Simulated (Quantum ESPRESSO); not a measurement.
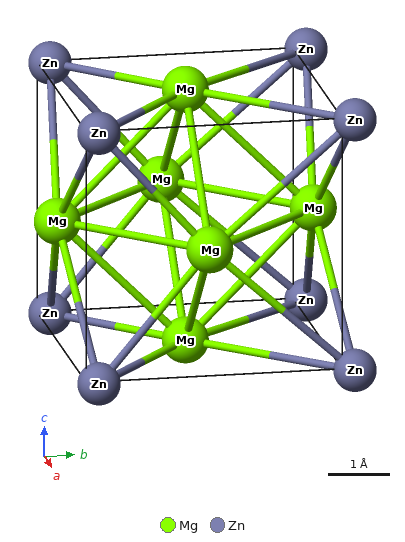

Fig. 1: The input geometry (ball-and-stick view of the cell of the calculation, seen slightly off an axis). An atom can appear more than once, as a periodic image. Near neighbours in the periodic cell (some may lie outside the picture): Mg has 8 Mg at 3.02 Å and 4 Zn at 2.78 to 3.28 Å; Zn has 12 Mg at 2.78 to 3.28 Å.

Geometry relaxation of Mg$_{3}$Zn (part 1 of 2)

Mg$_{3}$Zn (P1, 4 atoms in the cell), computed with Kohn-Sham DFT of a periodic cell, PBEsol with D3(BJ), GBRV 1.5 LDA, no spin polarisation (Quantum ESPRESSO 7.5).

The structure derives from a Materials Project entry.

### Input
```
&CONTROL
  calculation = 'relax'
  prefix = 'pwscf'
  outdir = './tmp'
  pseudo_dir = './pseudo'
  tprnfor = .true.
  disk_io = 'low'
  nstep = 40
  forc_conv_thr = 0.0004
  etot_conv_thr = 1d-05
/
&SYSTEM
  ibrav = 0
  nat = 4
  ntyp = 2
  ecutwfc = 45
  ecutrho = 360
  nbnd = 34
  input_dft = 'pbesol'
  occupations = 'smearing'
  smearing = 'fd'
  degauss = 0.00734986
  vdw_corr = 'grimme-d3'
  dftd3_version = 4
/
&ELECTRONS
  conv_thr = 8d-10
  electron_maxstep = 120
  mixing_beta = 0.5
/
&IONS
  ion_dynamics = 'bfgs'
/
ATOMIC_SPECIES
Mg    24.3050 mg_lda_v1.4.uspp.F.UPF
Zn    65.3800 zn_lda_v1.uspp.F.UPF
CELL_PARAMETERS angstrom
   4.2755173300    0.0000000000    0.0000000000
   0.0000000000    4.2755173300    0.0000000000
   0.0000000000    0.0000000000    4.2755173300
ATOMIC_POSITIONS angstrom
Mg     2.1451966970    2.0645675375    0.0145854998
Mg     2.1451966970    4.2023262025    2.1523441648
Mg     0.0074380320    2.0645675375    2.1523441648
Zn     4.2532032768    0.2195733397    4.2317608305
K_POINTS automatic
3 3 3 0 0 0
```

Hardware: 1 thread of Intel Xeon (Sapphire Rapids), 16 GiB of memory available, shared host.

Command:
```bash
OMP_NUM_THREADS=1 pw.x -in pw.in > pw.out
```

### Log
```
This program is part of the open-source Quantum ESPRESSO suite
     for quantum simulation of materials; please cite
         "P. Giannozzi et al., J. Phys.:Condens. Matter 21 395502 (2009);
         "P. Giannozzi et al., J. Phys.:Condens. Matter 29 465901 (2017);
         "P. Giannozzi et al., J. Chem. Phys. 152 154105 (2020);
          URL
     in publications or presentations arising from this work. More details at

     IMPORTANT: XC functional enforced from input :
     Exchange-correlation= PBESOL
                           (   1   4  10   8   0   0   0)
     Any further DFT definition will be discarded
     Please, verify this is what you really want

     G-vector sticks info
     --------------------
     sticks:   dense  smooth     PW     G-vecs:    dense   smooth      PW
     Sum        1877     941    261                61037    21559    3239

     Using Slab Decomposition

     bravais-lattice index     =            0
     lattice parameter (alat)  =       8.0796  a.u.
     unit-cell volume          =     527.4273 (a.u.)^3
     number of atoms/cell      =            4
     number of atomic types    =            2
     number of electrons       =        50.00
     number of Kohn-Sham states=           34
     kinetic-energy cutoff     =      45.0000  Ry
     charge density cutoff     =     360.0000  Ry
     scf convergence threshold =      8.0E-10
     mixing beta               =       0.5000
     number of iterations used =            8  plain     mixing
     energy convergence thresh.=      1.0E-05
     force convergence thresh. =      4.0E-04
     Exchange-correlation= PBESOL
                           (   1   4  10   8   0   0   0)
     nstep                     =           40

     celldm(1)=   8.079557  celldm(2)=   0.000000  celldm(3)=   0.000000
     celldm(4)=   0.000000  celldm(5)=   0.000000  celldm(6)=   0.000000

     crystal axes: (cart. coord. in units of alat)
               a(1) = (   1.000000   0.000000   0.000000 )
               a(2) = (   0.000000   1.000000   0.000000 )
               a(3) = (   0.000000   0.000000   1.000000 )

     reciprocal axes: (cart. coord. in units 2 pi/alat)
               b(1) = (  1.000000  0.000000  0.000000 )
               b(2) = (  0.000000  1.000000  0.000000 )
               b(3) = (  0.000000  0.000000  1.000000 )

     PseudoPot. # 1 for Mg read from file:
     mg_lda_v1.4.uspp.F.UPF
     Pseudo is Ultrasoft, Zval = 10.0
     Generated by new atomic code, or converted to UPF format
     Using radial grid of  821 points,  7 beta functions with:
                l(1) =   0
                l(2) =   0
                l(3) =   0
                l(4) =   1
                l(5) =   1
                l(6) =   2
                l(7) =   2
     Q(r) pseudized with  8 coefficients,  rinner =    1.200   1.200   1.200
                                                       1.200   1.200

     PseudoPot. # 2 for Zn read from file:
     zn_lda_v1.uspp.F.UPF
     Pseudo is Ultrasoft, Zval = 20.0
     Generated by new atomic code, or converted to UPF format
     Using radial grid of  943 points,  6 beta functions with:
                l(1) =   0
                l(2) =   0
                l(3) =   1
                l(4) =   1
                l(5) =   2
                l(6) =   2
     Q(r) pseudized with  8 coefficients,  rinner =    1.100   1.100   1.100
                                                       1.100   1.100

     atomic species   valence    mass     pseudopotential
     Mg               10.00    24.30500     Mg( 1.00)
     Zn               20.00    65.38000     Zn( 1.00)

     No symmetry found

   Cartesian axes

     site n.     atom                  positions (alat units)
         1        Mg     tau(   1) = (   0.5017397   0.4828813   0.0034114  )
         2        Mg     tau(   2) = (   0.5017397   0.9828813   0.5034114  )
         3        Mg     tau(   3) = (   0.0017397   0.4828813   0.5034114  )
         4        Zn     tau(   4) = (   0.9947810   0.0513560   0.9897658  )

     --------------------------------------------
     DFT-D3 Dispersion Correction (3-body terms):
     --------------------------------------------
       Reference C6 values for interpolation:

         atom   Coordination number   C6
         Mg         0.000          1366.75
         Mg         0.963           902.54
         Mg         1.950           351.12
         Zn         0.000           681.04
         Zn         1.942           306.91

       Values used:

         atom   Coordination number  R0_AB[au]  C6      C8
         Mg         9.364            3.292    351.12  31436.69
         Mg         9.388            3.292    351.12  31436.69
         Mg         9.363            3.292    351.12  31436.69
         Zn         7.317            3.053    306.91  23930.67

         Molecular C6 ( Ry / a.u.^6 ) =      5411.05

     number of k points=    14  Fermi-Dirac smearing, width (Ry)=  0.0073
                       cart. coord. in units 2pi/alat
        k(    1) = (   0.0000000   0.0000000   0.0000000), wk =   0.0740741
        k(    2) = (   0.0000000   0.0000000   0.3333333), wk =   0.1481481
        k(    3) = (   0.0000000   0.3333333   0.3333333), wk =   0.1481481
        k(    4) = (   0.3333333   0.3333333   0.3333333), wk =   0.1481481
        k(    5) = (   0.3333333   0.0000000   0.0000000), wk =   0.1481481
        k(    6) = (   0.0000000   0.3333333   0.0000000), wk =   0.1481481
        k(    7) = (   0.0000000  -0.3333333   0.3333333), wk =   0.1481481
        k(    8) = (   0.3333333   0.0000000  -0.3333333), wk =   0.1481481
        k(    9) = (  -0.3333333   0.0000000  -0.3333333), wk =   0.1481481
        k(   10) = (   0.3333333  -0.3333333   0.0000000), wk =   0.1481481
        k(   11) = (  -0.3333333  -0.3333333   0.0000000), wk =   0.1481481
        k(   12) = (  -0.3333333  -0.3333333   0.3333333), wk =   0.1481481
        k(   13) = (  -0.3333333   0.3333333  -0.3333333), wk =   0.1481481
        k(   14) = (   0.3333333  -0.3333333  -0.3333333), wk =   0.1481481

     Dense  grid:    61037 G-vectors     FFT dimensions: (  50,  50,  50)

     Smooth grid:    21559 G-vectors     FFT dimensions: (  36,  36,  36)

     Initial potential from superposition of free atoms

     starting charge      49.0993, renormalised to      50.0000
     Starting wfcs are   28 randomized atomic wfcs +    6 random wfcs

     Self-consistent Calculation

     iteration #  1     ecut=    45.00 Ry     beta= 0.50
     Davidson diagonalization with overlap
     ethr =  1.00E-02,  avg # of iterations =  5.1

     total energy              =    -834.27066782 Ry
     estimated scf accuracy    <       4.99318197 Ry

     iteration #  2     ecut=    45.00 Ry     beta= 0.50
     Davidson diagonalization with overlap
     ethr =  9.99E-03,  avg # of iterations =  2.7

     total energy              =    -836.89866204 Ry
     estimated scf accuracy    <       4.96770741 Ry

     iteration #  3     ecut=    45.00 Ry     beta= 0.50
     Davidson diagonalization with overlap
     ethr =  9.94E-03,  avg # of iterations =  2.0

     total energy              =    -837.10928955 Ry
     estimated scf accuracy    <       0.57078849 Ry

     iteration #  4     ecut=    45.00 Ry     beta= 0.50
     Davidson diagonalization with overlap
     ethr =  1.14E-03,  avg # of iterations =  2.0

     total energy              =    -837.19658962 Ry
     estimated scf accuracy    <       0.00910530 Ry

     iteration #  5     ecut=    45.00 Ry     beta= 0.50
     Davidson diagonalization with overlap
     ethr =  1.82E-05,  avg # of iterations =  7.9

     total energy              =    -837.19805376 Ry
     estimated scf accuracy    <       0.00138225 Ry

     iteration #  6     ecut=    45.00 Ry     beta= 0.50
     Davidson diagonalization with overlap
     ethr =  2.76E-06,  avg # of iterations =  2.9

     total energy              =    -837.19827688 Ry
     estimated scf accuracy    <       0.00127636 Ry

     iteration #  7     ecut=    45.00 Ry     beta= 0.50
     Davidson diagonalization with overlap
     ethr =  2.55E-06,  avg # of iterations =  2.0

     total energy              =    -837.19850846 Ry
     estimated scf accuracy    <       0.00000455 Ry

     iteration #  8     ecut=    45.00 Ry     beta= 0.50
     Davidson diagonalization with overlap
     ethr =  9.10E-09,  avg # of iterations =  3.0

     total energy              =    -837.19850511 Ry
     estimated scf accuracy    <       0.00001477 Ry

     iteration #  9     ecut=    45.00 Ry     beta= 0.50
     Davidson diagonalization with overlap
     ethr =  9.10E-09,  avg # of iterations =  3.0

     total energy              =    -837.19850824 Ry
     estimated scf accuracy    <       0.00000010 Ry

     iteration # 10     ecut=    45.00 Ry     beta= 0.50
     Davidson diagonalization with overlap
     ethr =  1.98E-10,  avg # of iterations =  2.0

     total energy              =    -837.19850824 Ry
     estimated scf accuracy    <          7.2E-09 Ry

[... 59 further cycles ...]
     iteration #  2     ecut=    45.00 Ry     beta= 0.50
     Davidson diagonalization with overlap
     ethr =  5.75E-09,  avg # of iterations =  2.1

     total energy              =    -837.20675347 Ry
     estimated scf accuracy    <       0.00000010 Ry

     iteration #  3     ecut=    45.00 Ry     beta= 0.50
     Davidson diagonalization with overlap
     ethr =  1.91E-10,  avg # of iterations =  1.6

     total energy              =    -837.20675347 Ry
     estimated scf accuracy    <       0.00000002 Ry

     iteration #  4     ecut=    45.00 Ry     beta= 0.50
     Davidson diagonalization with overlap
     ethr =  3.06E-11,  avg # of iterations =  2.0

     total energy              =    -837.20675347 Ry
     estimated scf accuracy    <          6.3E-10 Ry

     iteration #  5     ecut=    45.00 Ry     beta= 0.50
     Davidson diagonalization with overlap
     ethr =  1.27E-12,  avg # of iterations =  2.0

     total energy              =    -837.20675347 Ry
     estimated scf accuracy    <          3.4E-10 Ry

     iteration #  6     ecut=    45.00 Ry     beta= 0.50
     Davidson diagonalization with overlap
     ethr =  6.71E-13,  avg # of iterations =  2.0

     End of self-consistent calculation

          k = 0.0000 0.0000 0.0000 (  2721 PWs)   bands (ev):

  -118.0253 -72.6270 -72.6270 -72.6270 -67.9492 -67.9427 -67.9427 -35.3773
   -35.3773 -35.3773 -35.3556 -35.3556 -35.3556 -35.3376 -35.3376 -35.3376
    -0.4969   0.2219   0.2219   0.2912   0.2912   0.2912   7.0887   7.0887
     7.0887   7.2535   9.1651   9.1651  14.7027  14.7037  14.7041  14.7148
    14.7153  14.7163

          k = 0.0000 0.0000 0.3333 (  2693 PWs)   bands (ev):

  -118.0253 -72.6270 -72.6270 -72.6269 -67.9478 -67.9440 -67.9426 -35.3723
   -35.3723 -35.3683 -35.3572 -35.3572 -35.3558 -35.3473 -35.3409 -35.3409
     0.1905   0.2310   0.2687   0.2687   0.2940   0.4826   3.2330   7.9552
     7.9552   8.6545   9.8995  10.6589  10.6589  11.4732  12.9259  13.9533
    15.4637  15.8932

          k = 0.0000 0.3333 0.3333 (  2682 PWs)   bands (ev):

  -118.0253 -72.6269 -72.6269 -72.6269 -67.9467 -67.9443 -67.9435 -35.3745
   -35.3671 -35.3664 -35.3615 -35.3577 -35.3547 -35.3468 -35.3462 -35.3380
     0.2057   0.2411   0.2725   0.2739   0.3043   1.3264   3.9550   4.3340
     6.8313   8.8146  10.3018  11.1065  11.9483  12.7508  12.7652  14.0735
    14.6000  15.3846

          k = 0.3333 0.3333 0.3333 (  2692 PWs)   bands (ev):

  -118.0253 -72.6269 -72.6269 -72.6269 -67.9459 -67.9443 -67.9443 -35.3813
   -35.3710 -35.3710 -35.3694 -35.3489 -35.3488 -35.3456 -35.3389 -35.3389
     0.2150   0.2330   0.2330   0.3093   0.3093   2.1924   4.6386   5.2151
     5.2154   7.1385   8.1976   8.1979  10.4710  15.1195  15.8024  15.8031
    17.5003  17.5005

          k = 0.3333 0.0000 0.0000 (  2693 PWs)   bands (ev):

  -118.0253 -72.6270 -72.6270 -72.6269 -67.9478 -67.9440 -67.9426 -35.3723
   -35.3723 -35.3683 -35.3572 -35.3572 -35.3558 -35.3473 -35.3409 -35.3409
     0.1905   0.2310   0.2687   0.2687   0.2940   0.4826   3.2330   7.9552
     7.9552   8.6545   9.8995  10.6589  10.6589  11.4732  12.9259  13.9533
    15.4637  15.8932

          k = 0.0000 0.3333 0.0000 (  2693 PWs)   bands (ev):

  -118.0253 -72.6270 -72.6270 -72.6269 -67.9478 -67.9440 -67.9426 -35.3723
   -35.3723 -35.3683 -35.3572 -35.3572 -35.3558 -35.3473 -35.3409 -35.3409
     0.1905   0.2310   0.2687   0.2687   0.2940   0.4826   3.2330   7.9552
     7.9552   8.6545   9.8995  10.6589  10.6589  11.4732  12.9259  13.9533
    15.4637  15.8932

          k = 0.0000-0.3333 0.3333 (  2682 PWs)   bands (ev):

  -118.0253 -72.6269 -72.6269 -72.6269 -67.9467 -67.9443 -67.9435 -35.3745
   -35.3671 -35.3664 -35.3615 -35.3577 -35.3547 -35.3468 -35.3462 -35.3380
     0.2057   0.2411   0.2725   0.2739   0.3043   1.3264   3.9550   4.3340
     6.8313   8.8146  10.3018  11.1065  11.9484  12.7508  12.7652  14.0735
    14.6000  15.3818

          k = 0.3333 0.0000-0.3333 (  2682 PWs)   bands (ev):

  -118.0253 -72.6269 -72.6269 -72.6269 -67.9467 -67.9443 -67.9435 -35.3745
   -35.3671 -35.3664 -35.3615 -35.3577 -35.3547 -35.3468 -35.3462 -35.3380
     0.2057   0.2411   0.2725   0.2739   0.3043   1.3264   3.9550   4.3340
     6.8313   8.8146  10.3018  11.1065  11.9484  12.7508  12.7652  14.0735
    14.6000  15.3787

          k =-0.3333 0.0000-0.3333 (  2682 PWs)   bands (ev):

  -118.0253 -72.6269 -72.6269 -72.6269 -67.9467 -67.9443 -67.9435 -35.3745
   -35.3671 -35.3664 -35.3615 -35.3577 -35.3547 -35.3468 -35.3462 -35.3380
     0.2057   0.2411   0.2725   0.2739   0.3043   1.3264   3.9550   4.3340
     6.8313   8.8146  10.3018  11.1065  11.9483  12.7508  12.7652  14.0735
    14.6000  15.3773

          k = 0.3333-0.3333 0.0000 (  2682 PWs)   bands (ev):

  -118.0253 -72.6269 -72.6269 -72.6269 -67.9467 -67.9443 -67.9435 -35.3745
   -35.3671 -35.3664 -35.3615 -35.3577 -35.3547 -35.3468 -35.3462 -35.3380
     0.2057   0.2411   0.2725   0.2739   0.3043   1.3264   3.9550   4.3340
     6.8313   8.8146  10.3018  11.1065  11.9484  12.7508  12.7652  14.0735
    14.6000  15.3826

          k =-0.3333-0.3333 0.0000 (  2682 PWs)   bands (ev):

  -118.0253 -72.6269 -72.6269 -72.6269 -67.9467 -67.9443 -67.9435 -35.3745
   -35.3671 -35.3664 -35.3615 -35.3577 -35.3547 -35.3468 -35.3462 -35.3380
     0.2057   0.2411   0.2725   0.2739   0.3043   1.3264   3.9550   4.3340
     6.8313   8.8146  10.3018  11.1065  11.9484  12.7508  12.7652  14.0735
    14.6000  15.3841

          k =-0.3333-0.3333 0.3333 (  2692 PWs)   bands (ev):

  -118.0253 -72.6269 -72.6269 -72.6269 -67.9459 -67.9443 -67.9443 -35.3813
   -35.3710 -35.3710 -35.3694 -35.3489 -35.3488 -35.3456 -35.3389 -35.3389
     0.2150   0.2330   0.2330   0.3093   0.3093   2.1924   4.6386   5.2150
     5.2156   7.1385   8.1974   8.1981  10.4710  15.1195  15.8021  15.8034
    17.5003  17.5005

          k =-0.3333 0.3333-0.3333 (  2692 PWs)   bands (ev):

  -118.0253 -72.6269 -72.6269 -72.6269 -67.9459 -67.9443 -67.9443 -35.3813
   -35.3710 -35.3710 -35.3694 -35.3489 -35.3488 -35.3456 -35.3389 -35.3389
     0.2150   0.2330   0.2330   0.3093   0.3093   2.1924   4.6386   5.2152
     5.2154   7.1385   8.1976   8.1978  10.4710  15.1195  15.8026  15.8029
    17.5004  17.5004

          k = 0.3333-0.3333-0.3333 (  2692 PWs)   bands (ev):

  -118.0253 -72.6269 -72.6269 -72.6269 -67.9459 -67.9443 -67.9443 -35.3813
   -35.3710 -35.3710 -35.3694 -35.3489 -35.3488 -35.3456 -35.3389 -35.3389
     0.2150   0.2330   0.2330   0.3093   0.3093   2.1924   4.6386   5.2149
     5.2157   7.1385   8.1973   8.1982  10.4710  15.1195  15.8019  15.8036
    17.5003  17.5005

     the Fermi energy is     7.8279 ev

!    total energy              =    -837.20675347 Ry
     estimated scf accuracy    <          7.7E-12 Ry
     smearing contrib. (-TS)   =      -0.00449337 Ry
     internal energy E=F+TS    =    -837.20226011 Ry

     The total energy is F=E-TS. E is the sum of the following terms:
     one-electron contribution =    -736.47790566 Ry
     hartree contribution      =     366.57255648 Ry
     xc contribution           =     -91.61952812 Ry
     ewald contribution        =    -375.59563340 Ry
     DFT-D3 Dispersion         =      -0.08174939 Ry

     convergence has been achieved in   6 iterations

     Forces acting on atoms (cartesian axes, Ry/au):

     atom    1 type  1   force =     0.00007719   -0.00005105    0.00004664
     atom    2 type  1   force =    -0.00005208   -0.00001199   -0.00010588
     atom    3 type  1   force =     0.00002436   -0.00008987    0.00015534
     atom    4 type  2   force =    -0.00004947    0.00015291   -0.00009609

     Total force =     0.000304     Total SCF correction =     0.000017
     Energy error            =      1.0E-05 Ry
     Gradient error          =      1.6E-04 Ry/Bohr

     number of scf cycles    =  11
     number of bfgs steps    =  10

     energy             old  =    -837.2067433288 Ry
     energy             new  =    -837.2067534729 Ry
```

Time and hardware: the PBEsol+D3(BJ) relaxation behind this (4 atoms in its input) took 3.2 min on one thread of Intel Xeon Platinum 8488C (Sapphire Rapids). The machine was shared with other jobs.
